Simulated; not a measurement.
# CsPbBr3 (Pm-3m): G0W0 under other settings

Aim: change settings of a G0W0 run on CsPbBr3 (Pm-3m) and see what moves.

Main program and level: unnamed code; G0W0 on PBE, plane waves, PAW; PAW set soft_1.

**1. Set-up**

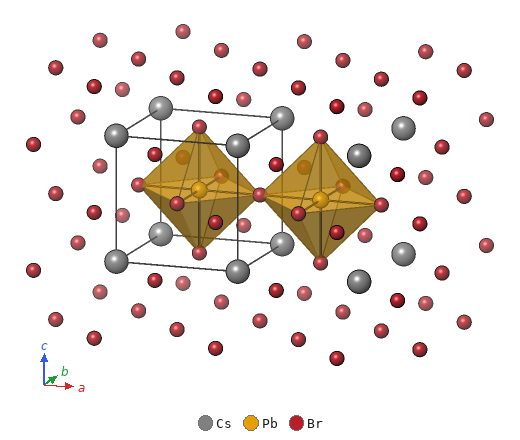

Start, viewed slightly off an axis; caesium grey, lead orange, bromine red. 2×1×1 cells are drawn. Some periodic images of atoms are drawn too.

The cell and positions come from the Crystallography Open Database and are kept as given unless a step says otherwise. Spin-orbit coupling is left out unless a step names it.

**2. The base run: 2×2×2 mesh, 459 empty bands, screening to 100 eV, PAW set soft_1 files**

Now the one-shot GW correction: screening in the RPA, then the self-energy of the levels asked for. This step takes PAW set soft_1 files.

The input, input.yaml:

```yaml
crystal:
  lattice:
    - [5.87, 0.0, 0.0]
    - [0.0, 5.87, 0.0]
    - [0.0, 0.0, 5.87]
  atoms:
    - { symbol: Cs, position: [0.0, 0.0, 0.0] }
    - { symbol: Pb, position: [0.5, 0.5, 0.5] }
    - { symbol: Br, position: [0.0, 0.5, 0.5] }
    - { symbol: Br, position: [0.5, 0.0, 0.5] }
    - { symbol: Br, position: [0.5, 0.5, 0.0] }
kpoints:
  mp_grid: { grid: [2, 2, 2] }
hamiltonian:
  xc: pbe
  pseudopotentials: { kind: paw, paw: { folder: soft_1 } }
scf:
  occupations: { method: fixed }
gw:
  n_empty_bands: 459
  ecut_chi: 100
  qp_bands: [v2, c2]
  qp_kpoints: band_edges
  screening: { model: contour_deformation }
```

Command:

```console
dft run input.yaml --threads 2 --pin off --max-ram 92160MiB --backend cuda --events-out ev --progress --plain --runs-dir out --devices 1 --max-vram 13GiB
```

Numbers of over 12 decimals in the logs are rounded to 6 here.

The log of the run:

```text
GPUs: using 1 of 1 available (devices: 1).
Engine: dft, x86_64-unknown-linux-gnu
Pseudopotentials: kind: paw
Pseudopotential: Cs, paw, valence charge 9, recommended cutoff 420 eV (normal), soft_1/Cs.paw
Pseudopotential: Pb, paw, valence charge 14, recommended cutoff 420 eV (normal), soft_1/Pb.paw
Pseudopotential: Br, paw, valence charge 7, recommended cutoff 420 eV (normal), soft_1/Br.paw
Functional definition: PBE
  parameter kappa = 0.804
  parameter beta = 0.066725
  exchange = pbe_x(kappa = kappa, mu = beta*pi^2/3)
  correlation = pbe_c(beta = beta)
device memory: the entry about to start is reckoned to put 1.3 GiB on a device that reports 30.9 GiB free (of which the cap on the GPU budget leaves the run 13.0 GiB)
GPU FFT provider: cuFFT
GPU libraries: cuBLAS 13.8.2, cuFFT 12.4.0, cuSOLVER 12.3.4
Crystal: 5 atoms, lattice volume = 202.262 Å³
Basis set: ecut = 420 eV, 3911 PW (Γ)
Bands: 27, of which v1, the nominal top of the filled ones, is band 22 counted from 1 (21 counted from 0)
Symmetry: 48 space group operations
Space group: Pm-3m (ITA 221), of the structure as read, at distance tolerance 5.9e-5 Å
k-points: 4 of 8
Non-local potential: Cs, projectors of the file, l = 0: 3, l = 1: 2, l = 2: 2, l = 3: 2
Non-local potential: Pb, projectors of the file, l = 0: 2, l = 1: 2, l = 2: 2, l = 3: 1
Non-local potential: Br, projectors of the file, l = 0: 2, l = 1: 2, l = 2: 2
PAW form: soft (Blöchl's): semilocal exchange-correlation on the pseudo side does not see the compensation charge
PAW one-centre angular grid: Cs, 194 points (default); XC on 64 Gauss nodes
PAW one-centre angular grid: Pb, 590 points (default); XC on 64 Gauss nodes
PAW one-centre angular grid: Br, 110 points (default); XC on 64 Gauss nodes
Initial density: superposition of atomic densities (chi_scale 0.1, normalization cell, long waves kept (reshape's long-wave potential 0.00 eV rms))
Initial wavefunctions: pseudopotential atomic-orbital guess
GPU buffer pool allocated for 64000 grid points (all kernels)
GPU transforms: local potential and band sums: pruned to the plane-wave sphere, on 40×40×40
Functional: x = pbe(κ = 0.804, μ = 0.219515), c = pbe(β = 0.066725)
SCF iter   1: F=—  HF=-25936.158172 eV  |F-HF|=—  |Δ(HF+E_count)|=         —  Δρ=1.96e-2  dr2=2.06e0  ethr=3.10e-3  ⟨swp⟩=5.0  Hψ=445  notcnv=0  defer=7
preconditioner: auto → Resta (q_TF=auto, 2.116 Å⁻¹)  ε∞=2.9  [insulator: Δε(μ)=1.422 eV  Ē_g=12.156 eV  n_scr=26 (ndim 8)  ℏωp=16.9 eV  f_vac=0.010  ε∞_Penn≈2.9]
SCF iter   2: F=—  HF=-25935.478865 eV  |F-HF|=—  |Δ(HF+E_count)|=   6.79e-1  Δρ=1.05e-2  dr2=7.47e-1  ethr=3.10e-3  ⟨swp⟩=2.5  Hψ=155  notcnv=0  defer=8
[...]
NSCF: frozen V_eff on 4 k-points
G₀W₀ screening: q 1/4
[... further progress lines ...]
SCF converged after 7 iterations
Free energy (F): -25935.132882 eV
Harris-Foulkes:  -25935.132881 eV  (|F-HF|=9.31e-8)
Internal energy: -25935.132882 eV  (E = F + TS)
E sigma→0 (E₀):  -25935.132882 eV
Fermi energy:    3.888631 eV
--- Per-component energies (eV) ---
  E_band       = -237.689042
  E_kinetic    = 833.501672
  E_local      = -2554.374304  (includes V_loc(G=0)·N_el)
  E_nonlocal   = 482.081697
  E_hartree    = 945.707243
  E_xc         = -979.681113
  E_vxc        = -606.187991  (∫ρ·V_xc dr)
  E_paw        = -22389.622392  (= ΣΔE_a)
  E_vpaw       = -284.120219  (= ΣTr[D̂ρ^β])
  E_aug_tail   = -0.000013  (compensation charges beyond the density's cutoff)
  E_ewald      = -2272.745672
  E_smearing   = -0.000000  (= −TS)
  E_closure    = 0.000000  (closes the sum)
  Σ components = -25935.132882   (vs F -25935.132882, Δ=0.00e0)
--- Band table (eV) ---
  k-point 0: bands = [... 18 lower, 1.7634, 1.8836, 1.8836, 1.8836, 6.9023, 7.9932, 7.9932, 8.7315, ... 1 higher]
  k-point 1: bands = [... 18 lower, 1.6322, 1.7740, 1.7740, 2.4733, 6.3976, 8.3534, 8.9608, 9.0202, ... 1 higher]
  k-point 2: bands = [... 18 lower, 1.5384, 1.6536, 2.2451, 3.1923, 5.9121, 5.9121, 8.7388, 9.0595, ... 1 higher]
  k-point 3: bands = [... 18 lower, 2.2572, 2.2572, 2.2572, 3.8886, 5.3596, 5.3596, 5.3596, 8.3881, ... 1 higher]
--- G₀W₀: contour deformation, 6 samples at zero and on the imaginary axis and 1 off it, 8 q-points, 459 empty bands' worth ---
  eigenvalues of the whole cell's RPA ε∞ on this k-mesh (on a slab, of 1 + 4πα/V) = 11.7893, 11.7893, 11.7893; static W/v taken at q = 0 is 0.084823
  bands read: the sum over 481 bands ends inside a degenerate multiplet in 1 slot, whose members it reads at an even weight; the widest, k=0: bands 481 to 483 (counted from 1) at 1/3 each
  gw.qp_kpoints: band_edges: 4 of 4 stored k-points solved, in 1 pass; an edge of the gap read off the rows below is read off those points alone
    ik  band        ε_KS         Σx   Σc(E_QP)       V_xc       Z   E_QP_lin       E_QP  E_QP is
     0    21      1.8836   -19.2923     2.9569   -15.4139  0.7227     0.9194     0.9622  root
     0    22      1.8836   -19.2923     2.9569   -15.4139  0.7227     0.9194     0.9622  root
     0    23      6.9023    -3.6721    -3.5452    -7.2416  0.7911     6.9266     6.9266  root
     0    24      7.9932    -3.3598    -3.5405    -7.0405  0.7898     8.1341     8.1335  root
     1    21      1.7740   -18.9929     3.0003   -15.0433  0.7213     0.7778     0.8247  root
     1    22      2.4733   -20.0215     2.3270   -16.9449  0.7342     1.6997     1.7238  root
     1    23      6.3976    -9.0286    -3.8403   -13.2691  0.7541     6.8034     6.7977  root
     1    24      8.3534    -4.6175    -3.6480    -8.4539  0.7826     8.5429     8.5418  root
[...]
3    21      2.2572   -19.6128     2.9277   -15.7572  0.7257     1.2868     1.3293  root
     3    22      3.8886   -19.9113     1.5900   -17.7277  0.7495     3.2824     3.2950  root
     3    23      5.3596    -7.7412    -3.6614   -11.6948  0.7665     5.6545     5.6518  root
     3    24      5.3596    -7.7412    -3.6614   -11.6948  0.7665     5.6545     5.6518  root
```

It took 6.4 s on 1 × NVIDIA H100 80GB HBM3 (shared by 6 runs) with 2 threads of AMD EPYC 7R13 (Zen 3), shared host; peak memory 1.4 GiB.

Numbers from this step:

```yaml
bands_summed: 481
rpa_eps_infinity_on_this_mesh_eigenvalues: 11.79, 11.79, 11.79
plane_waves_in_the_screening_matrix: 461
q_points_in_the_mesh: 8
g0w0_gap_on_the_mesh: 2.357 eV
k_of_the_valence_top: -0.5, -0.5, -0.5
k_of_the_conduction_bottom: -0.5, -0.5, -0.5
starting_gap_on_the_mesh: 1.471 eV
z_at_the_valence_top: 0.7495
z_at_the_conduction_bottom: 0.7665
least_direct_g0w0_gap_on_the_computed_points: 2.357 eV
```

The gap on the mesh goes from 1.47 eV to 2.36 eV, a correction of +0.89 eV. Between the two edge states, bare exchange in place of the xc potential would open the gap by 6.14 eV, and correlation takes back 5.25 eV.

**3. Variant: larger pair-density box**

Edit input.yaml of step 2 so:

```diff
@@ -24 +24,2 @@
   screening: { model: contour_deformation }
+  ecutfock_ratio: 2
```

The log of the run:

```text
GPUs: using 1 of 1 available (devices: 1).
[...]
GPU FFT provider: cuFFT
GPU libraries: cuBLAS 13.8.2, cuFFT 12.4.0, cuSOLVER 12.3.4
Crystal: 5 atoms, lattice volume = 202.262 Å³
Basis set: ecut = 420 eV, 3911 PW (Γ)
Bands: 27, of which v1, the nominal top of the filled ones, is band 22 counted from 1 (21 counted from 0)
[... 1 set-up line as in the run before ...]
[...]
k-points: 4 of 8
[...]
GPU buffer pool allocated for 64000 grid points (all kernels)
[...]
SCF iter   1: F=—  HF=-25936.158172 eV  |F-HF|=—  |Δ(HF+E_count)|=         —  Δρ=1.96e-2  dr2=2.06e0  ethr=3.10e-3  ⟨swp⟩=5.0  Hψ=445  notcnv=0  defer=7
[...]
SCF iter   7: F=-25935.132882 eV  HF=-25935.132881 eV  |F-HF|=9.31e-8  |Δ(HF+E_count)|=   3.54e-6  Δρ=5.70e-6  dr2=9.68e-8  ethr=2.27e-10  ⟨swp⟩=11.0  Hψ=585  notcnv=0
SCF 1 converged in 7 iterations: F = -25935.132882 eV  dr2 = 9.68e-8
[...]
NSCF: frozen V_eff on 4 k-points
[...]
G₀W₀ screening: q 1/4
[... further progress lines ...]
SCF converged after 7 iterations
Free energy (F): -25935.132882 eV
[...]
Internal energy: -25935.132882 eV  (E = F + TS)
E sigma→0 (E₀):  -25935.132882 eV
Fermi energy:    3.888631 eV
[...]
--- Band table (eV) ---
  k-point 0: bands = [... 18 lower, 1.7634, 1.8836, 1.8836, 1.8836, 6.9023, 7.9932, 7.9932, 8.7315, ... 1 higher]
  k-point 1: bands = [... 18 lower, 1.6322, 1.7740, 1.7740, 2.4733, 6.3976, 8.3534, 8.9608, 9.0202, ... 1 higher]
  k-point 2: bands = [... 18 lower, 1.5384, 1.6536, 2.2451, 3.1923, 5.9121, 5.9121, 8.7388, 9.0595, ... 1 higher]
  k-point 3: bands = [... 18 lower, 2.2572, 2.2572, 2.2572, 3.8886, 5.3596, 5.3596, 5.3596, 8.3881, ... 1 higher]
[...]
0    21      1.8836   -19.2923     2.9569   -15.4139  0.7227     0.9194     0.9622  root
     0    22      1.8836   -19.2923     2.9569   -15.4139  0.7227     0.9194     0.9622  root
     0    23      6.9023    -3.6721    -3.5452    -7.2416  0.7911     6.9266     6.9266  root
     0    24      7.9932    -3.3598    -3.5405    -7.0405  0.7898     8.1341     8.1335  root
     1    21      1.7740   -18.9929     3.0003   -15.0433  0.7213     0.7778     0.8247  root
     1    22      2.4733   -20.0215     2.3270   -16.9449  0.7342     1.6997     1.7238  root
     1    23      6.3976    -9.0286    -3.8403   -13.2691  0.7541     6.8034     6.7977  root
     1    24      8.3534    -4.6175    -3.6480    -8.4539  0.7826     8.5429     8.5418  root
[...]
3    21      2.2572   -19.6128     2.9277   -15.7572  0.7257     1.2868     1.3293  root
     3    22      3.8886   -19.9113     1.5900   -17.7277  0.7495     3.2824     3.2950  root
     3    23      5.3596    -7.7412    -3.6614   -11.6948  0.7665     5.6545     5.6518  root
     3    24      5.3596    -7.7412    -3.6614   -11.6948  0.7665     5.6545     5.6518  root
```

Wall time 11 s (1 × NVIDIA H100 80GB HBM3 (shared by 6 runs) with 2 threads); peak memory 1.4 GiB; 13 s of CPU time.

The G0W0 gap on the mesh is 2.357 eV.

Against the base:

```
       setting  base  variant
ecutfock ratio     -        2
```

```
                                    quantity  variant   base
                    starting gap on the mesh    1.471  1.471
                        G0W0 gap on the mesh    2.357  2.357
least direct G0W0 gap on the computed points    2.357  2.357
                        Z at the valence top    0.750  0.750
                  Z at the conduction bottom    0.766  0.766
```

**4. Variant: wider window of levels**

Edit input.yaml of step 3 so:

```diff
@@ -21,5 +21,4 @@
   ecut_chi: 100
-  qp_bands: [v2, c2]
-  qp_kpoints: band_edges
+  qp_bands: [v8, c6]
+  qp_kpoints: [[0, 0, 0]]
   screening: { model: contour_deformation }
-  ecutfock_ratio: 2
```

The log of the run:

```text
GPUs: using 1 of 1 available (devices: 1).
[...]
GPU FFT provider: cuFFT
GPU libraries: cuBLAS 13.8.2, cuFFT 12.4.0, cuSOLVER 12.3.4
Crystal: 5 atoms, lattice volume = 202.262 Å³
Basis set: ecut = 420 eV, 3911 PW (Γ)
Bands: 27, of which v1, the nominal top of the filled ones, is band 22 counted from 1 (21 counted from 0)
[... 1 set-up line as in the run before ...]
[...]
k-points: 4 of 8
[...]
GPU buffer pool allocated for 64000 grid points (all kernels)
[...]
SCF iter   1: F=—  HF=-25936.158172 eV  |F-HF|=—  |Δ(HF+E_count)|=         —  Δρ=1.96e-2  dr2=2.06e0  ethr=3.10e-3  ⟨swp⟩=5.0  Hψ=445  notcnv=0  defer=7
[...]
SCF iter   7: F=-25935.132882 eV  HF=-25935.132881 eV  |F-HF|=9.31e-8  |Δ(HF+E_count)|=   3.54e-6  Δρ=5.70e-6  dr2=9.68e-8  ethr=2.27e-10  ⟨swp⟩=11.0  Hψ=585  notcnv=0
SCF 1 converged in 7 iterations: F = -25935.132882 eV  dr2 = 9.68e-8
[...]
G₀W₀ screening: q 1/4
[... further progress lines ...]
SCF converged after 7 iterations
Free energy (F): -25935.132882 eV
[...]
Internal energy: -25935.132882 eV  (E = F + TS)
E sigma→0 (E₀):  -25935.132882 eV
Fermi energy:    3.888631 eV
[...]
--- Band table (eV) ---
  k-point 0: bands = [... 18 lower, 1.7634, 1.8836, 1.8836, 1.8836, 6.9023, 7.9932, 7.9932, 8.7315, ... 1 higher]
  k-point 1: bands = [... 18 lower, 1.6322, 1.7740, 1.7740, 2.4733, 6.3976, 8.3534, 8.9608, 9.0202, ... 1 higher]
  k-point 2: bands = [... 18 lower, 1.5384, 1.6536, 2.2451, 3.1923, 5.9121, 5.9121, 8.7388, 9.0595, ... 1 higher]
  k-point 3: bands = [... 18 lower, 2.2572, 2.2572, 2.2572, 3.8886, 5.3596, 5.3596, 5.3596, 8.3881, ... 1 higher]
[...]
0    15     -0.4489   -17.7624     3.2860   -13.6140  0.6836    -1.3505    -1.3112  root
     0    16     -0.4489   -17.7624     3.2860   -13.6140  0.6836    -1.3505    -1.3112  root
     0    17      1.7634   -19.0089     3.0650   -14.9636  0.7205     0.7317     0.7832  root
     0    18      1.7634   -19.0089     3.0650   -14.9636  0.7205     0.7317     0.7832  root
     0    19      1.7634   -19.0089     3.0650   -14.9636  0.7205     0.7317     0.7832  root
     0    20      1.8836   -19.2923     2.9569   -15.4139  0.7227     0.9194     0.9622  root
     0    21      1.8836   -19.2923     2.9569   -15.4139  0.7227     0.9194     0.9622  root
     0    22      1.8836   -19.2923     2.9569   -15.4139  0.7227     0.9194     0.9622  root
     0    23      6.9023    -3.6721    -3.5452    -7.2416  0.7911     6.9266     6.9266  root
     0    24      7.9932    -3.3598    -3.5405    -7.0405  0.7898     8.1341     8.1335  root
     0    25      7.9932    -3.3598    -3.5405    -7.0405  0.7898     8.1341     8.1335  root
     0    26      8.7315    -4.1844    -3.7687    -8.2265  0.7815     9.0069     9.0049  root
     0    27      8.7315    -4.1844    -3.7687    -8.2265  0.7815     9.0069     9.0049  root
     0    28      8.7315    -4.1844    -3.7687    -8.2265  0.7815     9.0069     9.0049  root
```

Elapsed: 11 s, on 1 × NVIDIA H100 80GB HBM3 (shared by 6 runs) with 2 threads; peak memory 1.3 GiB; 12 s of CPU time.

Absolute levels on the run's own zero. QP, by row:

```
k index  band  KS (eV)  Sigma_x (eV)  Sigma_c (eV)  Vxc (eV)       Z  QP linearised (eV)  QP (eV)  source  doubts
      0    15  -0.4489        -17.76         3.286    -13.61  0.6836              -1.351   -1.311    root        
      0    16  -0.4489        -17.76         3.286    -13.61  0.6836              -1.351   -1.311    root        
      0    17    1.763        -19.01         3.065    -14.96  0.7205              0.7317   0.7832    root        
      0    18    1.763        -19.01         3.065    -14.96  0.7205              0.7317   0.7832    root        
      0    19    1.763        -19.01         3.065    -14.96  0.7205              0.7317   0.7832    root        
      0    20    1.884        -19.29         2.957    -15.41  0.7227              0.9194   0.9622    root        
      0    21    1.884        -19.29         2.957    -15.41  0.7227              0.9194   0.9622    root        
      0    22    1.884        -19.29         2.957    -15.41  0.7227              0.9194   0.9622    root        
      0    23    6.902        -3.672        -3.545    -7.242  0.7911               6.927    6.927    root        
      0    24    7.993         -3.36        -3.541     -7.04  0.7898               8.134    8.133    root        
      0    25    7.993         -3.36        -3.541     -7.04  0.7898               8.134    8.133    root        
      0    26    8.732        -4.184        -3.769    -8.226  0.7815               9.007    9.005    root        
      0    27    8.732        -4.184        -3.769    -8.226  0.7815               9.007    9.005    root        
      0    28    8.732        -4.184        -3.769    -8.226  0.7815               9.007    9.005    root
```

Against the base:

```
     setting        base      variant
levels asked    v2 to c2     v8 to c6
points asked  band edges  [[0, 0, 0]]
```

**5. Results**

* base: 2.36 eV, 6.4 s
* larger pair-density box: 2.36 eV, 11 s
* wider window of levels: direct gap at the listed points 5.96 eV, 11 s

**Reading.** Larger pair-density box: the gap moves by +0.00 eV. Wider window of levels: only the listed points were computed; the least direct gap there is 5.96 eV, with levels asked and points asked changed against the base. All runs here use a coarse mesh and modest cutoffs; they test settings and are not final values. The 2×2×2 mesh is coarse for this cell (its supercell is 12 Å along the shortest edge). The RPA ε∞ on it, from the PBE start, is 11.79; such meshes misread the long-range screening, most where the gap is narrow. Where an edge is built on 6p states of lead, bismuth or thallium, scalar-relativistic gaps usually stand too wide, by a few tenths to over one eV. This is the ideal cubic cell; many perovskites, halides above all, are cubic only on average, and local tilts or off-centring can widen the gap. The many-body steps are scalar-relativistic: spin-orbit coupling is not in them.

[Paths, hosts, dates, memory and timing lines, banners, echoed tables and standing remarks are left out of the program output.]

[Logs are printed without paths, hosts, clocks, repeated set-up lines and the standing remarks that a program may print on its own settings, such as how far it seeks lower states.]

[Runs of the session that timed out or met a known fault of the program may be left out.]

[Cells called generated may have been cut or substituted from an entry of the Crystallography Open Database or the Materials Project.]

[Hosts, paths, dates, database ids (printed as entryN), source tags and the programs' standing remarks are cut or masked in the printed files.]
